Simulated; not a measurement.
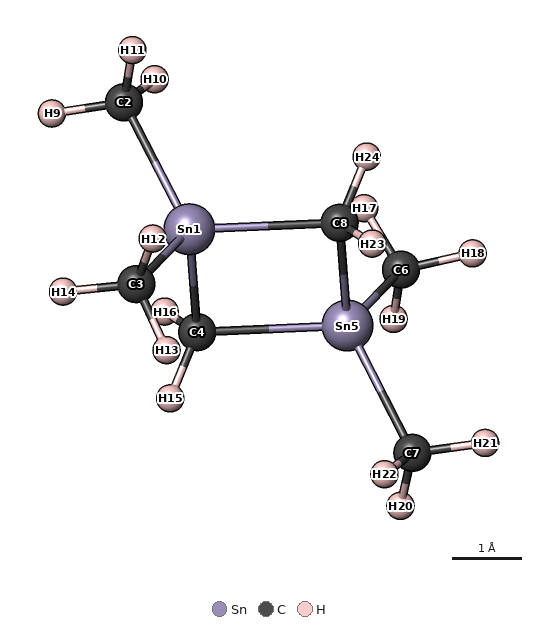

Figure 1. The input geometry (ball-and-stick view, seen at a tilt; atoms are numbered from 1 in the order of the input). Sticks mark near contacts. Bond lengths as drawn: C–H 1.08 Å and C–Sn 2.19 to 2.21 Å.

## Run report: C6H16Sn2, geometry relaxation

C6H16Sn2 (cyclo-(Me2SnCH2)2), computed with RKS PBE-D4/def2-SVP.

The geometry: GFN2-xTB start. Figures and captions count atoms from 1; the log counts them from 0 in places.

Input
```yaml
crystal:
  periodic: [false, false, false]
  atoms:
    - {symbol: Sn, position_ang: [1.279810, 0.366280, -0.867850]}
    - {symbol: C, position_ang: [1.713260, 2.404850, -1.548170]}
    - {symbol: C, position_ang: [2.764260, -1.123000, -1.490820]}
    - {symbol: C, position_ang: [0.795420, 0.262830, 1.282760]}
    - {symbol: Sn, position_ang: [-1.279760, -0.367010, 0.871660]}
    - {symbol: C, position_ang: [-2.769680, 1.124430, 1.475080]}
    - {symbol: C, position_ang: [-1.707910, -2.403520, 1.560920]}
    - {symbol: C, position_ang: [-0.794090, -0.265690, -1.278580]}
    - {symbol: H, position_ang: [2.658540, 2.739380, -1.140900]}
    - {symbol: H, position_ang: [0.929390, 3.073940, -1.215510]}
    - {symbol: H, position_ang: [1.768870, 2.436110, -2.628420]}
    - {symbol: H, position_ang: [2.745300, -1.238480, -2.566870]}
    - {symbol: H, position_ang: [2.541590, -2.077370, -1.029670]}
    - {symbol: H, position_ang: [3.756000, -0.810030, -1.191640]}
    - {symbol: H, position_ang: [1.379800, -0.465620, 1.834740]}
    - {symbol: H, position_ang: [0.877960, 1.212650, 1.800290]}
    - {symbol: H, position_ang: [-2.472370, 2.105320, 1.125030]}
    - {symbol: H, position_ang: [-3.734430, 0.876600, 1.051610]}
    - {symbol: H, position_ang: [-2.858230, 1.146820, 2.553360]}
    - {symbol: H, position_ang: [-1.706880, -2.439210, 2.642710]}
    - {symbol: H, position_ang: [-2.679020, -2.719700, 1.202840]}
    - {symbol: H, position_ang: [-0.954300, -3.084270, 1.184530]}
    - {symbol: H, position_ang: [-0.875010, -1.216500, -1.794570]}
    - {symbol: H, position_ang: [-1.378510, 0.461190, -1.832540]}
basis:
  gaussian: {orbitals: def2-SVP}
hamiltonian: {xc: pbe, dispersion: d4}
scf: {lower_state_search: "off"}
output: {orbitals: {seedname: orbitals}}
relax: {f_tol: 0.03, max_steps: 70}
```

Run as:
```bash
dft run in.yaml --threads 2 --pin off --events-out ev --progress --plain --max-ram 32768MiB --backend cuda --devices 0, --max-vram 18GiB
```

The program's output
```
Functional definition: PBE
  name "PBE"
  cite "Perdew, Burke & Ernzerhof, Phys. Rev. Lett. 77, 3865 (1996) doi:10.1103/PhysRevLett.77.3865"
  parent pbe
  parameter kappa = 0.804
  parameter beta = 0.06672455060314922
  exchange = pbe_x(kappa = kappa, mu = beta*pi^2/3)
  correlation = pbe_c(beta = beta)
these checks for a lower state are left out or cut short: stability, starts, cluster_reference, orbital_swaps, neighbouring_geometries, increment
2458 factors; their error is unknown
mean field evaluation 1: about -18090.5080 eV, gradient 1.3e2 eV
mean field evaluation 2: about -18033.5908 eV, gradient 1.7e2 eV
mean field evaluation 4: about -18129.4474 eV, gradient 2.1e1 eV
mean field evaluation 8: about -18130.7020 eV, gradient 4.0e-1 eV
mean field evaluation 16: about -18130.6385 eV, gradient 3.4e-4 eV
mean field -18130.63849007 eV, -666.2886751219 hartree, gradient 6.7e-6 eV, S^2 0.000000; 0 other end points of the search recorded, 0 dependent functions left out
the calculation of the forces begins
reference -18130.63854777 eV, -666.2886772424 hartree; 48, 48 occupied and 168, 168 virtual orbitals, 2458 factors
relax step   1: F+E_penalty+E_count = -18131.26801115 eV  Δ(F+E_penalty+E_count) = +0.000e0 eV  max|allowed force component| = 8.778e-1 eV/Å  Δτ_max = 0.0000 Å  (20 SCF iters, accepted)
these checks for a lower state are left out or cut short: stability, starts, cluster_reference, orbital_swaps, neighbouring_geometries, increment
2458 factors; their error is unknown
mean field -18130.71928994 eV, -666.2916444625 hartree, gradient 1.3e-6 eV, S^2 0.000000; 0 other end points of the search recorded, 0 dependent functions left out
the calculation of the forces begins
reference -18130.71934694 eV, -666.2916465571 hartree; 48, 48 occupied and 168, 168 virtual orbitals, 2458 factors
relax step   2: F+E_penalty+E_count = -18131.35649397 eV  Δ(F+E_penalty+E_count) = -8.848e-2 eV  max|allowed force component| = 6.786e-1 eV/Å  Δτ_max = 0.0783 Å  (20 SCF iters, accepted)
these checks for a lower state are left out or cut short: stability, starts, cluster_reference, orbital_swaps, neighbouring_geometries, increment
2458 factors; their error is unknown
mean field evaluation 32: about -18130.8499 eV, gradient 6.3e0 eV
mean field -18130.81676955 eV, -666.2952267720 hartree, gradient 1.1e-6 eV, S^2 0.000000; 0 other end points of the search recorded, 0 dependent functions left out
the calculation of the forces begins
reference -18130.81682706 eV, -666.2952288855 hartree; 48, 48 occupied and 168, 168 virtual orbitals, 2458 factors
relax step   3: F+E_penalty+E_count = -18131.44756343 eV  Δ(F+E_penalty+E_count) = -9.107e-2 eV  max|allowed force component| = 1.817e-1 eV/Å  Δτ_max = 0.0792 Å  (19 SCF iters, accepted)
these checks for a lower state are left out or cut short: stability, starts, cluster_reference, orbital_swaps, neighbouring_geometries, increment
2458 factors; their error is unknown
mean field -18130.81970252 eV, -666.2953345567 hartree, gradient 2.9e-6 eV, S^2 0.000000; 0 other end points of the search recorded, 0 dependent functions left out
the calculation of the forces begins
reference -18130.81975997 eV, -666.2953366681 hartree; 48, 48 occupied and 168, 168 virtual orbitals, 2458 factors
relax step   4: F+E_penalty+E_count = -18131.45099144 eV  Δ(F+E_penalty+E_count) = -3.428e-3 eV  max|allowed force component| = 2.364e-2 eV/Å  Δτ_max = 0.0206 Å  (19 SCF iters, accepted)
```

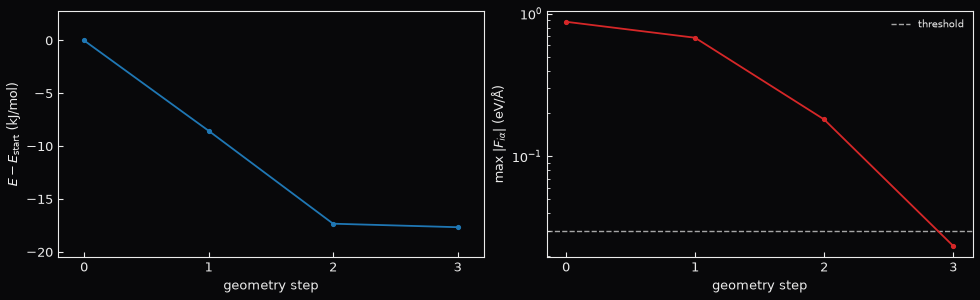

Figure 2. Progress of the relaxation, step by step (the first geometry is step 0 here and step 1 in the log).

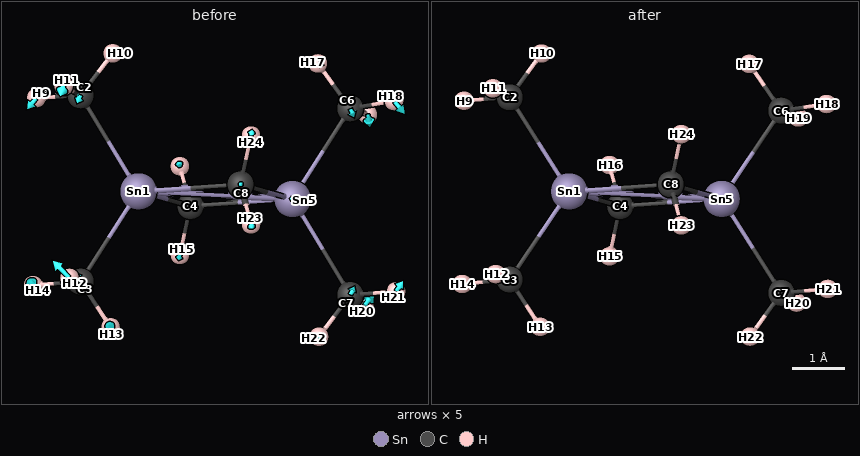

Figure 3. Before (left) and after (right) the relaxation, at one scale (ball-and-stick view, seen at a tilt). The teal arrows give the displacements, magnified 5 times. After 3 geometry steps the energy has fallen by 17.7 kJ/mol. The largest force component goes from 0.88 to 0.024 eV/Å. H12 moves most after the best rigid fit: 0.10 Å. Largest moves by element: H 0.10 Å, C 0.05 Å, Sn 0.02 Å. Distances before and after: Sn1–Sn5 3.180 → 3.148 Å, C2–H10 1.083 → 1.108 Å, Sn1–C2 2.192 → 2.179 Å. Among the angles that change: C2–Sn1–C3 114.2° → 111.5°. (Atoms are counted from 1 in the order of the input.)

```
Total energy: -18131.45104889 eV, -666.3185361078 hartree
Atom 0 at     1.267490     0.361651    -0.860871 Å, force     0.023166     0.006006    -0.015333 eV/Å
Atom 1 at     1.736931     2.369930    -1.564651 Å, force     0.003369     0.009367    -0.004497 eV/Å
Atom 2 at     2.771837    -1.079673    -1.500032 Å, force     0.007785    -0.006210    -0.003449 eV/Å
Atom 3 at     0.803367     0.266101     1.293754 Å, force    -0.007201    -0.002200    -0.012247 eV/Å
Atom 4 at    -1.266584    -0.362508     0.861467 Å, force    -0.023639    -0.006226     0.015136 eV/Å
Atom 5 at    -2.771979     1.080612     1.493947 Å, force    -0.007787     0.006572     0.004009 eV/Å
Atom 6 at    -1.737809    -2.368615     1.570283 Å, force    -0.003238    -0.009366     0.003928 eV/Å
Atom 7 at    -0.801830    -0.268827    -1.292984 Å, force     0.007043     0.002442     0.012132 eV/Å
Atom 8 at     2.711540     2.700339    -1.154507 Å, force    -0.008346    -0.007207    -0.003834 eV/Å
Atom 9 at     0.950556     3.075315    -1.231926 Å, force     0.004685    -0.009321    -0.000944 eV/Å
Atom 10 at     1.788141     2.386101    -2.671120 Å, force    -0.000019    -0.004218     0.010204 eV/Å
Atom 11 at     2.787312    -1.150369    -2.605463 Å, force    -0.000685     0.005423     0.009986 eV/Å
Atom 12 at     2.535238    -2.077022    -1.080554 Å, force    -0.002063     0.009943    -0.002395 eV/Å
Atom 13 at     3.774552    -0.770221    -1.145217 Å, force    -0.010153     0.000513    -0.001617 eV/Å
Atom 14 at     1.396886    -0.486208     1.851579 Å, force     0.002735     0.004835     0.004808 eV/Å
Atom 15 at     0.880521     1.240902     1.816445 Å, force     0.003976    -0.002747     0.005742 eV/Å
Atom 16 at    -2.495493     2.090736     1.133559 Å, force     0.001135    -0.010639     0.001229 eV/Å
Atom 17 at    -3.761004     0.809059     1.075240 Å, force     0.010479    -0.001473     0.004176 eV/Å
Atom 18 at    -2.842597     1.101237     2.599267 Å, force     0.002558    -0.003604    -0.009870 eV/Å
Atom 19 at    -1.758717    -2.387586     2.677721 Å, force    -0.001151     0.004292    -0.010503 eV/Å
Atom 20 at    -2.726592    -2.687956     1.186237 Å, force     0.008290     0.006550     0.002663 eV/Å
Atom 21 at    -0.967982    -3.080818     1.214205 Å, force    -0.004402     0.009503     0.001327 eV/Å
Atom 22 at    -0.877699    -1.244326    -1.814565 Å, force    -0.004021     0.002684    -0.005733 eV/Å
Atom 23 at    -1.396075     0.482146    -1.851826 Å, force    -0.002515    -0.004917    -0.004916 eV/Å
Dipole moment:     0.000083    -0.000049    -0.000033 e Å
Checks for a lower state left out: stability, starts, cluster_reference, orbital_swaps, neighbouring_geometries, increment
```

Trajectory as extended XYZ (Å, eV, eV/Å), 4 frames, from step=1 to step=4
```
24
Properties=species:S:1:pos:R:3:forces:R:3 step=1 energy=-18131.26801
Sn    1.2798    0.3663   -0.8679   -0.0977  -0.0444   0.0662
C     1.7133    2.4049   -1.5482   -0.1216  -0.8778   0.2517
C     2.7643   -1.1230   -1.4908   -0.5837   0.6775   0.2260
C     0.7954    0.2628    1.2828   -0.3956  -0.1277  -0.6387
Sn   -1.2798   -0.3670    0.8717    0.1166   0.0481  -0.0814
C    -2.7697    1.1244    1.4751    0.5817  -0.6847  -0.2086
C    -1.7079   -2.4035    1.5609    0.1075   0.8757  -0.2504
C    -0.7941   -0.2657   -1.2786    0.3921   0.1297   0.6380
H     2.6585    2.7394   -1.1409    0.7609   0.2424   0.3528
H     0.9294    3.0739   -1.2155   -0.6351   0.4594   0.2861
H     1.7689    2.4361   -2.6284    0.0268  -0.0079  -0.8766
H     2.7453   -1.2385   -2.5669   -0.0476  -0.0728  -0.8645
H     2.5416   -2.0774   -1.0297   -0.2317  -0.6977   0.3848
H     3.7560   -0.8100   -1.1916    0.7909   0.2735   0.2661
H     1.3798   -0.4656    1.8347    0.4376  -0.6101   0.3899
H     0.8780    1.2127    1.8003    0.0253   0.7637   0.3649
H    -2.4724    2.1053    1.1250    0.2952   0.7136  -0.3011
H    -3.7344    0.8766    1.0516   -0.7602  -0.2211  -0.3626
H    -2.8582    1.1468    2.5534   -0.0447   0.0064   0.8771
H    -1.7069   -2.4392    2.6427    0.0174   0.0041   0.8683
H    -2.6790   -2.7197    1.2028   -0.7827  -0.2356  -0.3107
H    -0.9543   -3.0843    1.1845    0.6115  -0.4589  -0.3224
H    -0.8750   -1.2165   -1.7946   -0.0207  -0.7633  -0.3658
H    -1.3785    0.4612   -1.8325   -0.4423   0.6080  -0.3890
24
Properties=species:S:1:pos:R:3:forces:R:3 step=2 energy=-18131.35649
Sn    1.2249    0.3488   -0.8312    0.6554   0.2077  -0.4421
C     1.7098    2.3498   -1.5393   -0.1453  -0.1909   0.1279
C     2.7363   -1.0777   -1.4804   -0.2282   0.0731   0.1290
C     0.8324    0.2762    1.3407   -0.2902  -0.1014  -0.4609
Sn   -1.2230   -0.3494    0.8319   -0.6786  -0.2115   0.4615
C    -2.7389    1.0766    1.4722    0.2402  -0.0635  -0.1423
C    -1.7107   -2.3471    1.5483    0.1653   0.1836  -0.1348
C    -0.8298   -0.2784   -1.3396    0.2891   0.0980   0.4596
H     2.6721    2.6852   -1.1239    0.1792   0.0565   0.0992
H     0.9094    3.0221   -1.1952   -0.1108   0.2381   0.0176
H     1.7596    2.3737   -2.6384   -0.0100  -0.0097  -0.2125
H     2.7247   -1.1797   -2.5762   -0.0208  -0.0215  -0.2052
H     2.4875   -2.0463   -1.0205    0.0527  -0.2534   0.0326
H     3.7402   -0.7656   -1.1543    0.1707   0.0715   0.0872
H     1.4216   -0.4720    1.8962    0.0632  -0.1876   0.0138
H     0.9076    1.2444    1.8626   -0.0466   0.1928   0.0011
H    -2.4235    2.0643    1.1030   -0.0544   0.2678  -0.0186
H    -3.7191    0.8216    1.0416   -0.1753  -0.0547  -0.1043
H    -2.8198    1.1054    2.5694    0.0221  -0.0065   0.2094
H    -1.7115   -2.3757    2.6485    0.0193   0.0075   0.2105
H    -2.6936   -2.6722    1.1750   -0.1808  -0.0408  -0.0987
H    -0.9323   -3.0246    1.1658    0.1009  -0.2506  -0.0153
H    -0.9006   -1.2466   -1.8622    0.0391  -0.1942   0.0036
H    -1.4233    0.4672   -1.8940   -0.0561   0.1898  -0.0184
24
Properties=species:S:1:pos:R:3:forces:R:3 step=3 energy=-18131.44756
Sn    1.2763    0.3643   -0.8665   -0.1817  -0.0573   0.1258
C     1.7445    2.3704   -1.5674   -0.0250  -0.0529   0.0237
C     2.7771   -1.0761   -1.5049   -0.0466   0.0298   0.0219
C     0.8033    0.2660    1.2940   -0.0394  -0.0128  -0.0668
Sn   -1.2751   -0.3650    0.8674    0.1799   0.0557  -0.1279
C    -2.7781    1.0766    1.4971    0.0485  -0.0301  -0.0229
C    -1.7445   -2.3685    1.5746    0.0255   0.0511  -0.0254
C    -0.8014   -0.2686   -1.2932    0.0385   0.0126   0.0691
H     2.7173    2.6936   -1.1510    0.0205   0.0339  -0.0118
H     0.9538    3.0682   -1.2325    0.0033   0.0317  -0.0082
H     1.7955    2.3791   -2.6726    0.0134   0.0313  -0.0225
H     2.7762   -1.1513   -2.6090    0.0295  -0.0177  -0.0177
H     2.5405   -2.0664   -1.0715    0.0212  -0.0221  -0.0084
H     3.7774   -0.7545   -1.1582    0.0334  -0.0199  -0.0105
H     1.3964   -0.4864    1.8528    0.0021   0.0099   0.0022
H     0.8810    1.2411    1.8169    0.0036  -0.0085   0.0050
H    -2.4928    2.0830    1.1363   -0.0205   0.0239   0.0083
H    -3.7612    0.8010    1.0708   -0.0355   0.0174   0.0114
H    -2.8460    1.0898    2.6014   -0.0284   0.0204   0.0212
H    -1.7577   -2.3807    2.6810   -0.0139  -0.0306   0.0217
H    -2.7348   -2.6788    1.1910   -0.0197  -0.0339   0.0110
H    -0.9739   -3.0743    1.2108   -0.0045  -0.0312   0.0089
H    -0.8787   -1.2447   -1.8143   -0.0012   0.0099  -0.0065
H    -1.3949    0.4826   -1.8531   -0.0028  -0.0107  -0.0015
24
Properties=species:S:1:pos:R:3:forces:R:3 step=4 energy=-18131.45099
Sn    1.2675    0.3617   -0.8609    0.0232   0.0060  -0.0153
C     1.7369    2.3699   -1.5647    0.0034   0.0094  -0.0045
C     2.7718   -1.0797   -1.5000    0.0078  -0.0062  -0.0034
C     0.8034    0.2661    1.2938   -0.0072  -0.0022  -0.0122
Sn   -1.2666   -0.3625    0.8615   -0.0236  -0.0062   0.0151
C    -2.7720    1.0806    1.4939   -0.0078   0.0066   0.0040
C    -1.7378   -2.3686    1.5703   -0.0032  -0.0094   0.0039
C    -0.8018   -0.2688   -1.2930    0.0070   0.0024   0.0121
H     2.7115    2.7003   -1.1545   -0.0083  -0.0072  -0.0038
H     0.9506    3.0753   -1.2319    0.0047  -0.0093  -0.0009
H     1.7881    2.3861   -2.6711    0.0000  -0.0042   0.0102
H     2.7873   -1.1504   -2.6055   -0.0007   0.0054   0.0100
H     2.5352   -2.0770   -1.0806   -0.0021   0.0099  -0.0024
H     3.7746   -0.7702   -1.1452   -0.0102   0.0005  -0.0016
H     1.3969   -0.4862    1.8516    0.0027   0.0048   0.0048
H     0.8805    1.2409    1.8164    0.0040  -0.0027   0.0057
H    -2.4955    2.0907    1.1336    0.0011  -0.0106   0.0012
H    -3.7610    0.8091    1.0752    0.0105  -0.0015   0.0042
H    -2.8426    1.1012    2.5993    0.0026  -0.0036  -0.0099
H    -1.7587   -2.3876    2.6777   -0.0012   0.0043  -0.0105
H    -2.7266   -2.6880    1.1862    0.0083   0.0066   0.0027
H    -0.9680   -3.0808    1.2142   -0.0044   0.0095   0.0013
H    -0.8777   -1.2443   -1.8146   -0.0040   0.0027  -0.0057
H    -1.3961    0.4821   -1.8518   -0.0025  -0.0049  -0.0049
```

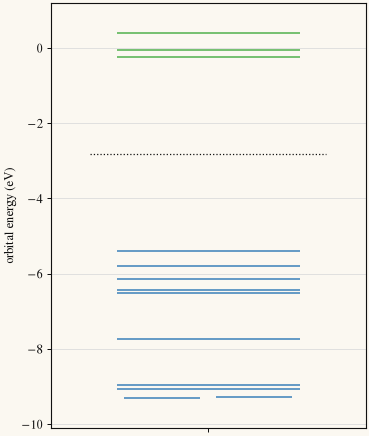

Figure 4. Orbital energies near the frontier; the dotted line parts filled from empty levels, and levels within 0.02 eV of each other stand side by side. Highest filled −5.40 eV, lowest empty −0.24 eV, 5.16 eV apart.

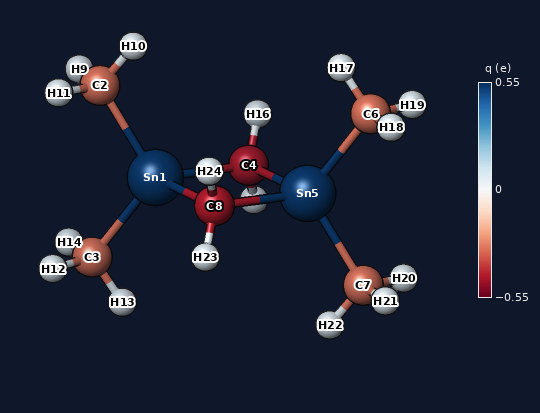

Figure 5. Mulliken charges, as the colour of each atom (ball-and-stick view, seen at a tilt; atoms are numbered from 1 in the order of the input; Mulliken charges depend strongly on the basis). By element: Sn +0.53, C −0.43 to −0.29 and H +0.06 to +0.07 e.

Key numbers

| quantity | value |
| --- | --- |
| outcome | converged |
| total energy | −18131.4510 eV |
| mean-field energy | −18130.8198 eV |
| dispersion energy | −0.6313 eV |
| HOMO | −5.40 eV |
| LUMO | −0.24 eV |
| largest force (length of the vector) at the end | 0.029 eV/Å |
| dipole moment | 0.00 D |
| hardware | 2 CPU threads and a GPU, shared host |
| wall time | 13 s (CPU time 14 s) |
| peak memory | 0.88 GiB |

Hardware: one NVIDIA H100 GPU, with 2 threads of AMD EPYC 7R13. The machine and GPU were shared with other jobs. The program was a development build.
